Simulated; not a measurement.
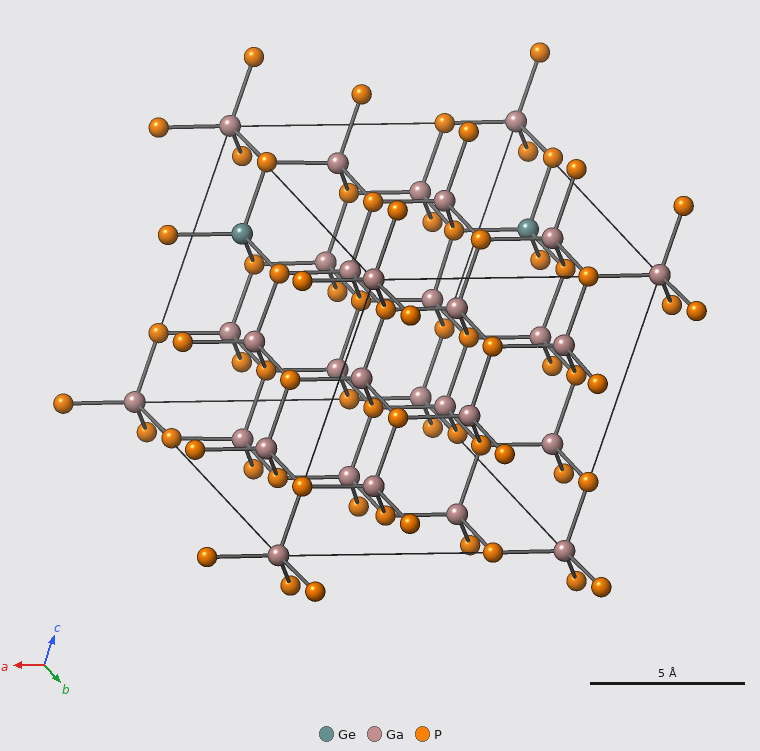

*The structure as given in the input (ball-and-stick view of the cell of the calculation, seen at an oblique angle; bonded neighbours outside the cell are drawn too). An atom can appear more than once, as a periodic image.*

Near neighbours in the periodic cell (some may lie outside the picture): Ge has 4 P at 2.47 Å; Ga has 4 P at 2.37 to 2.38 Å; P has 3 Ga at 2.37 Å and 1 Ge at 2.47 Å; P has 4 Ga at 2.37 to 2.38 Å.

## Run report: Ga15GeP16 (charge −1), single-point calculation

- system: Ga15GeP16 (defect cell, 32 atoms in the cell, total charge −1)
- method: DFT, RPBE, plane waves, PAW, no spin polarisation

The structure derives from a Materials Project entry.

The input
```yaml
crystal:
  lattice:
    - [-5.5051169764, 5.5051169764, -5.5051169764]
    - [5.5051169764, -5.5051169764, -5.5051169764]
    - [-5.5051169764, -5.5051169764, 5.5051169764]
  atoms:
    - { symbol: Ge, position: [0.0, 0.25, 0.75] }
    - { symbol: Ga, position: [0.7490451822, 0.25, 1.0012681794] }
    - { symbol: Ga, position: [0.5, 0.25, 0.25] }
    - { symbol: Ga, position: [0.2512681794, -0.0009548178, 0.75] }
    - { symbol: Ga, position: [0.2512681794, 0.25, 0.4990451822] }
    - { symbol: Ga, position: [1.0, 0.9990451822, 1.0012681794] }
    - { symbol: Ga, position: [0.7487318206, -0.0012681794, 0.2477770028] }
    - { symbol: Ga, position: [0.5, 0.75, 0.75] }
    - { symbol: Ga, position: [0.4977770028, -0.0012681794, 0.4987318206] }
    - { symbol: Ga, position: [0.2509548178, 0.7522229972, 1.0009548178] }
    - { symbol: Ga, position: [0.0, 0.75, 0.25] }
    - { symbol: Ga, position: [0.7490451822, 0.5012681794, 0.75] }
    - { symbol: Ga, position: [0.7487318206, 0.7477770028, 0.4987318206] }
    - { symbol: Ga, position: [0.5022229972, 0.5009548178, 1.0009548178] }
    - { symbol: Ga, position: [0.2509548178, 0.5009548178, 0.2522229972] }
    - { symbol: Ga, position: [0.0, 0.5012681794, 0.4990451822] }
    - { symbol: P, position: [0.0, 0.5093616261, 0.75] }
    - { symbol: P, position: [0.7515350099, 0.5006485869, 0.0006485869] }
    - { symbol: P, position: [0.4991135771, 0.4984649901, 0.2491135771] }
    - { symbol: P, position: [0.2593616261, 0.25, 0.75] }
    - { symbol: P, position: [0.2506485869, 0.5006485869, 0.5015350099] }
    - { symbol: P, position: [0.0, 0.25, 0.0093616261] }
    - { symbol: P, position: [0.7493514131, 0.25, 0.2508864229] }
    - { symbol: P, position: [0.5008864229, -0.0006485869, 0.75] }
    - { symbol: P, position: [0.5008864229, 0.25, 0.4993514131] }
    - { symbol: P, position: [0.2506485869, 0.0015350099, 0.0006485869] }
    - { symbol: P, position: [0.0, -0.0006485869, 0.2508864229] }
    - { symbol: P, position: [0.7493514131, 0.7508864229, 0.75] }
    - { symbol: P, position: [0.7406383739, -0.0093616261, 0.4906383739] }
    - { symbol: P, position: [0.4991135771, 0.7491135771, -0.0015350099] }
    - { symbol: P, position: [0.2484649901, 0.7491135771, 0.2491135771] }
    - { symbol: P, position: [0.0, 0.7508864229, 0.4993514131] }
  host:
    lattice:
      - [0.0, 2.7525584882, 2.7525584882]
      - [2.7525584882, 0.0, 2.7525584882]
      - [2.7525584882, 2.7525584882, 0.0]
    atoms:
      - { symbol: Ga, position: [0.0, 0.0, 0.0] }
      - { symbol: P, position: [0.25, 0.25, 0.25] }
total_charge: -1
basis:
  ecutwfc: 420
  xc_grid: 2
  ecutrho_ratio: 6
kpoints:
  mp_grid: { grid: [2, 2, 2], shift: [0.5, 0.5, 0.5] }
hamiltonian:
  xc: rpbe
scf:
  occupations: { method: tetrahedron_uncorrected }
output:
  forces: true
  eigenvalues: true
```

Command:
```bash
dft run input.yaml --threads 4 --pin off --max-ram 10240MiB --backend cpu --events-out ev --progress --plain --runs-dir out
```

The program's output
```
band count auto-derived: 182 (N_el = 290.0; filled up to band 145; 177 by the electrons, moments and atoms)
Engine: dft, x86_64-unknown-linux-gnu
Pseudopotentials: kind: paw
Pseudopotential: Ge, paw, valence charge 14, recommended cutoff 420 eV (normal), Ge.paw
Pseudopotential: Ga, paw, valence charge 13, recommended cutoff 420 eV (normal), Ga.paw
Pseudopotential: P, paw, valence charge 5, recommended cutoff 420 eV (normal), P.paw
Functional definition: RPBE
  parameter kappa = 0.804
  parameter beta = 0.06672455060314922
  exchange = rpbe_x(kappa = kappa, mu = beta*pi^2/3)
  correlation = pbe_c(beta = beta)
Crystal: 32 atoms, lattice volume = 667.359 Å³
Basis set: ecut = 420 eV, 13067 PW (Γ), exchange–correlation on 160×160×160 points (8 copies of the dense FFT grid, shifted against one another)
Bands: 182, of which v1, the nominal top of the filled ones, is band 145 counted from 1 (144 counted from 0)
Symmetry: 24 space group operations
Space group: I-43m (ITA 217), of the structure as read, at distance tolerance 8.7e-5 Å
k-points: 2 of 8 (time reversal used)
Non-local potential: Ge, projectors of the file, l = 0: 2, l = 1: 2, l = 2: 3, l = 3: 1
Non-local potential: Ga, projectors of the file, l = 0: 2, l = 1: 2, l = 2: 3, l = 3: 1
Non-local potential: P, projectors of the file, l = 0: 2, l = 1: 2, l = 2: 2
PAW form: soft (Blöchl's): semilocal exchange-correlation on the pseudo side does not see the compensation charge
PAW frozen core: Ge, regenerated for the run's functional, and the local potential with it (the file was generated under x = pbe(κ = 0.804, μ = 0.2195149727645171), c = pbe(β = 0.06672455060314922))
PAW frozen core: Ga, regenerated for the run's functional, and the local potential with it (the file was generated under x = pbe(κ = 0.804, μ = 0.2195149727645171), c = pbe(β = 0.06672455060314922))
PAW frozen core: P, regenerated for the run's functional, and the local potential with it (the file was generated under x = pbe(κ = 0.804, μ = 0.2195149727645171), c = pbe(β = 0.06672455060314922))
PAW one-centre angular grid: Ge, 590 points (default); XC on 64 Gauss nodes
PAW one-centre angular grid: Ga, 590 points (default); XC on 64 Gauss nodes
PAW one-centre angular grid: P, 110 points (default); XC on 64 Gauss nodes
Initial density: superposition of atomic densities (neutral atoms scaled as one to the charged cell's electrons: chi_scale 0, normalization atom), corrected by the library's trained network
Initial wavefunctions: pseudopotential atomic-orbital guess
Functional: x = rpbe, c = pbe(β = 0.06672455060314922)
SCF iter   1: F=—  HF=-73276.757562 eV  |F-HF|=—  |Δ(HF+E_count)|=         —  Δρ=1.18e-2  dr2=1.34e0  ethr=1.77e-3  ⟨swp⟩=8.0  Hψ=1500  notcnv=0  defer=25
preconditioner: auto → Resta (q_TF=auto, 2.374 Å⁻¹)  ε∞=4.2  [insulator: Δε(μ)=0.414 eV  Ē_g=13.534 eV  n_scr=140 (ndim 8)  ℏωp=24.1 eV  f_vac=0.015  ε∞_Penn≈4.2]
SCF iter   2: F=—  HF=-73276.364049 eV  |F-HF|=—  |Δ(HF+E_count)|=   3.94e-1  Δρ=4.13e-3  dr2=1.31e-1  ethr=4.64e-4  ⟨swp⟩=4.0  Hψ=714  notcnv=0  defer=62
SCF iter   3: F=—  HF=-73276.304083 eV  |F-HF|=—  |Δ(HF+E_count)|=   6.00e-2  Δρ=1.86e-3  dr2=3.71e-2  ethr=4.53e-5  ⟨swp⟩=3.0  Hψ=616  notcnv=0  defer=62
SCF iter   4: F=—  HF=-73276.296892 eV  |F-HF|=—  |Δ(HF+E_count)|=   7.19e-3  Δρ=8.02e-4  dr2=3.34e-3  ethr=1.28e-5  ⟨swp⟩=3.0  Hψ=612  notcnv=0  defer=62
SCF iter   5: F=—  HF=-73276.298911 eV  |F-HF|=—  |Δ(HF+E_count)|=   2.02e-3  Δρ=2.49e-4  dr2=6.01e-4  ethr=1.15e-6  ⟨swp⟩=3.0  Hψ=608  notcnv=0  defer=62
SCF iter   6: F=—  HF=-73276.299316 eV  |F-HF|=—  |Δ(HF+E_count)|=   4.05e-4  Δρ=7.07e-5  dr2=4.53e-5  ethr=2.07e-7  ⟨swp⟩=4.0  Hψ=623  notcnv=0  defer=62
SCF iter   7: F=—  HF=-73276.299583 eV  |F-HF|=—  |Δ(HF+E_count)|=   2.67e-4  Δρ=5.02e-5  dr2=2.12e-5  ethr=1.56e-8  ⟨swp⟩=3.0  Hψ=679  notcnv=0  defer=62
SCF iter   8: F=—  HF=-73276.299605 eV  |F-HF|=—  |Δ(HF+E_count)|=   2.25e-5  Δρ=1.53e-5  dr2=2.07e-6  ethr=7.30e-9  ⟨swp⟩=3.5  Hψ=619  notcnv=0  defer=62
SCF iter   9: F=-73276.299610 eV  HF=-73276.299610 eV  |F-HF|=2.57e-7  |Δ(HF+E_count)|=   4.37e-6  Δρ=3.48e-6  dr2=8.77e-8  ethr=3.45e-11  ⟨swp⟩=9.5  Hψ=1986  notcnv=0
SCF 1 converged in 9 iterations: F = -73276.299610 eV  dr2 = 8.77e-8
  greatest PAW one-centre occupation: 0.998 electrons in one spin orbital (limit 2), on the Ge atom at site 0 (counted from 0), in its partial waves of l = 2
SCF converged after 9 iterations
Free energy (F): -73276.299610 eV
Harris-Foulkes:  -73276.299610 eV  (|F-HF|=2.57e-7)
Internal energy: -73276.299610 eV  (E = F + TS)
E sigma→0 (E₀):  -73276.299610 eV
Fermi energy:    8.365185 eV
--- Per-component energies (eV) ---
  E_band       = -1065.168154
  E_kinetic    = 2974.066456
  E_local      = -35926.594707  (includes V_loc(G=0)·N_el)
  E_nonlocal   = 7320.601944
  E_hartree    = 16527.798603
  E_xc         = -2104.385718
  E_vxc        = -1911.271301  (∫ρ·V_xc dr)
  E_paw        = -41100.787523  (= ΣΔE_a)
  E_vpaw       = -6577.581514  (= ΣTr[D̂ρ^β])
  E_aug_tail   = 0.000055  (compensation charges beyond the density's cutoff)
  E_ewald      = -20964.466966
  E_core_change = -2.531754  (= ΣΔE_core)
  E_smearing   = -0.000000  (= −TS)
  E_closure    = 0.000000  (closes the sum)
  E_deformation_potential = -13.097960  (in the stress; not in F)
  Σ components = -73276.299610   (vs F -73276.299610, Δ=0.00e0)
--- Forces (eV/Å), atoms counted from 1 ---
  atom   1  Ge     0.00000000     0.00000000     0.00000000
  atom   2  Ga    -0.01715761     0.00879453    -0.00879453
  atom   3  Ga     0.00000000    -0.00000000    -0.00000000
  atom   4  Ga     0.00879453    -0.00879453    -0.01715761
  atom   5  Ga    -0.01715761    -0.00879453     0.00879453
  atom   6  Ga     0.00879453    -0.01715761    -0.00879453
  atom   7  Ga    -0.00879453    -0.00879453     0.01715761
  atom   8  Ga     0.00000000    -0.00000000    -0.00000000
  atom   9  Ga    -0.00879453     0.01715761    -0.00879453
  atom  10  Ga     0.01715761     0.00879453     0.00879453
  atom  11  Ga     0.00000000     0.00000000     0.00000000
  atom  12  Ga    -0.00879453     0.00879453    -0.01715761
  atom  13  Ga     0.01715761    -0.00879453    -0.00879453
  atom  14  Ga     0.00879453     0.01715761     0.00879453
  atom  15  Ga     0.00879453     0.00879453     0.01715761
  atom  16  Ga    -0.00879453    -0.01715761     0.00879453
  atom  17  P      0.01324443    -0.01324443    -0.01324443
  atom  18  P      0.01718086    -0.00019676     0.01718086
  atom  19  P     -0.00019676    -0.01718086    -0.01718086
  atom  20  P     -0.01324443     0.01324443    -0.01324443
  atom  21  P      0.01718086     0.01718086    -0.00019676
  atom  22  P     -0.01324443    -0.01324443     0.01324443
  atom  23  P      0.00019676     0.01718086    -0.01718086
  atom  24  P      0.01718086    -0.01718086     0.00019676
  atom  25  P      0.00019676    -0.01718086     0.01718086
  atom  26  P     -0.00019676     0.01718086     0.01718086
  atom  27  P      0.01718086     0.00019676    -0.01718086
  atom  28  P     -0.01718086     0.01718086     0.00019676
  atom  29  P      0.01324443     0.01324443     0.01324443
  atom  30  P     -0.01718086    -0.01718086    -0.00019676
  atom  31  P     -0.01718086    -0.00019676    -0.01718086
  atom  32  P     -0.01718086     0.00019676     0.01718086
  max |Σ_I F_I| component: 3.12e-17 eV/Å
--- Band table (eV) ---
  k-point 0: bands = ["-17.0959", "-17.0959", "-17.0959", "-17.0795", "-17.0795", "-7.7184", "-7.7113", "-7.7113", "-7.7113", "-7.7086", "-7.7086", "-7.7083", "-7.7083", "-7.7083", "-7.6972", "-7.6972", "-7.6972", "-7.6659", "-7.6576", "-7.6576", "-7.6576", "-7.6132", "-7.6132", "-7.6132", "-7.6119", "-7.6119", "-7.6104", "-7.6104", "-7.6104", "-7.5952", "-7.5952", "-7.5935", "-7.5935", "-7.5935", "-7.5918", "-7.5918", "-7.5918", "-7.5879", "-7.5879", "-7.5879",
      "-7.5867", "-7.5761", "-7.5722", "-7.5722", "-7.5722", "-7.5707", "-7.5707", "-7.5684", "-7.5684", "-7.5684", "-7.5498", "-7.5498", "-7.5498", "-7.5492", "-7.5492", "-7.5492", "-7.5481", "-7.5481", "-7.5481", "-7.5475", "-7.5475", "-7.5462", "-7.5314", "-7.5314", "-7.5314", "-7.5304", "-7.5304", "-7.5304", "-7.5298", "-7.5297", "-7.5297", "-7.5297", "-7.5284", "-7.5284", "-7.5038", "-7.5038", "-7.5038", "-7.4973", "-7.4973", "-7.4973",
      "-4.8077", "-4.7191", "-4.7191", "-4.7191", "-3.3158", "-3.2227", "-3.2227", "-3.2227", "-3.1676", "-3.1676", "-3.1644", "-3.1644", "-3.1644", "-3.1628", "-3.1628", "-3.1628", "-0.2055", "0.8080", "0.8080", "0.8080", "0.8097", "0.8097", "0.8242", "0.8242", "0.8242", "0.8456", "0.8456", "0.8456", "2.8774", "3.0089", "3.0089", "3.0089", "3.6043", "3.6043", "3.6043", "3.6371", "3.6802", "3.6802", "3.6802", "3.7154",
      "3.7154", "3.7154", "3.7185", "3.7185", "4.7600", "4.7600", "4.7600", "4.8346", "4.8346", "4.8346", "4.8404", "4.8414", "4.8414", "4.8867", "4.8867", "4.8867", "6.1171", "6.1171", "6.1171", "6.1618", "6.1618", "6.1728", "6.1728", "6.1728", "8.1936", "8.9147", "8.9147", "8.9147", "9.1387", "9.2237", "9.2237", "9.2237", "9.3090", "9.3090", "9.3090", "9.3306", "9.3306", "9.3306", "9.4109", "9.4109",
      "11.2412", "11.2412", "11.2412", "11.3006", "11.5526", "11.5526", "11.5526", "11.5725", "11.5725", "11.6603", "11.6603", "11.6603", "11.6693", "11.6694", "11.7233", "11.7234", "11.7234", "11.8230", "11.8230", "11.8230", "12.9851", "12.9851"]
  k-point 1: bands = ["-17.0959", "-17.0959", "-17.0959", "-17.0795", "-17.0795", "-7.7216", "-7.7216", "-7.7194", "-7.7087", "-7.7083", "-7.7058", "-7.7058", "-7.7032", "-7.6938", "-7.6916", "-7.6916", "-7.6899", "-7.6843", "-7.6693", "-7.6693", "-7.6403", "-7.6163", "-7.6163", "-7.6078", "-7.6077", "-7.6066", "-7.6066", "-7.6045", "-7.6041", "-7.6036", "-7.6035", "-7.6035", "-7.6006", "-7.6005", "-7.6005", "-7.5983", "-7.5852", "-7.5839", "-7.5813", "-7.5813",
      "-7.5809", "-7.5800", "-7.5800", "-7.5730", "-7.5717", "-7.5702", "-7.5702", "-7.5653", "-7.5627", "-7.5627", "-7.5607", "-7.5559", "-7.5540", "-7.5507", "-7.5507", "-7.5442", "-7.5442", "-7.5438", "-7.5436", "-7.5386", "-7.5386", "-7.5383", "-7.5373", "-7.5373", "-7.5349", "-7.5349", "-7.5338", "-7.5314", "-7.5314", "-7.5300", "-7.5283", "-7.5275", "-7.5275", "-7.5260", "-7.5056", "-7.5040", "-7.5038", "-7.4979", "-7.4974", "-7.4967",
      "-5.2284", "-4.3359", "-4.2542", "-4.2542", "-4.2453", "-3.6517", "-3.5905", "-3.5768", "-3.5768", "-3.3952", "-2.9713", "-2.9316", "-2.9316", "-2.9212", "-2.5910", "-2.5910", "-0.3530", "0.3087", "0.4623", "0.7185", "0.7231", "0.7231", "0.7996", "0.8279", "0.8321", "0.8321", "1.2330", "2.3778", "2.5273", "2.5273", "2.5332", "3.0582", "3.0582", "3.0886", "3.0944", "3.7059", "3.7848", "3.8176", "3.8176", "4.4105",
      "4.4105", "4.4393", "4.4964", "4.4964", "4.5029", "4.5404", "4.5654", "4.5654", "4.5750", "4.5982", "4.6161", "4.6304", "4.6304", "5.2120", "5.5287", "5.5556", "5.5556", "5.6031", "5.6594", "5.6594", "5.6642", "5.7103", "6.1702", "6.1702", "8.3652", "8.7455", "9.3927", "9.4117", "9.4302", "9.4302", "9.5945", "9.5945", "9.6772", "9.7284", "9.8108", "10.0001", "10.0297", "10.0297", "10.1278", "10.2272",
      "10.3406", "10.3920", "10.3920", "10.4918", "10.7591", "10.7591", "10.8185", "10.8885", "11.3371", "11.4015", "11.4015", "11.5307", "11.5968", "11.5969", "11.8666", "11.8666", "11.9696", "12.0054", "12.0913", "12.2229", "12.2229", "12.2399"]
```

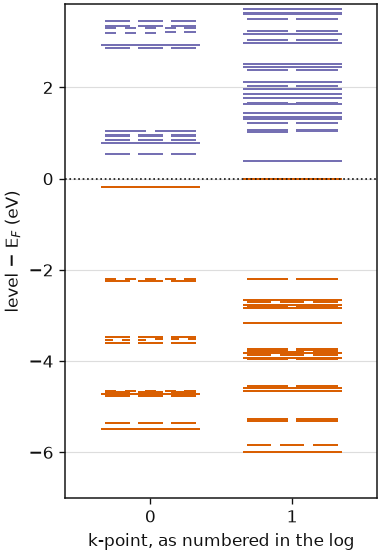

*Kohn–Sham levels near the Fermi level (dotted) at the few k-points that the log prints; levels within 0.02 eV of each other stand side by side.*

Among these points the highest filled and lowest empty levels are 0.38 eV apart, which is the gap on the mesh.

Key numbers

| quantity | value |
| --- | --- |
| outcome | converged |
| electrons treated | 290 |
| free energy | −73276.2996 eV |
| Fermi energy | 8.365 eV |
| gap on the k-point mesh | 0.38 eV |
| largest force (length of the vector) | 0.024 eV/Å |
| hardware | 4 threads of Intel Xeon (Granite Rapids), 32 GiB of memory available, shared host |
| wall time | 8.1 s (CPU time 30 s) |
| peak memory | 1.7 GiB |

Remarks

Settings chosen away from the usual ones: scf.occupations.width removed; scf.occupations.method set to tetrahedron_uncorrected (from gaussian); hamiltonian.xc set to rpbe (from pbe); basis.ecutrho_ratio set to 6. The cell is charged and computed with a neutralising background, so its energy and pressure depend on the cell and aren't those of a real crystal.
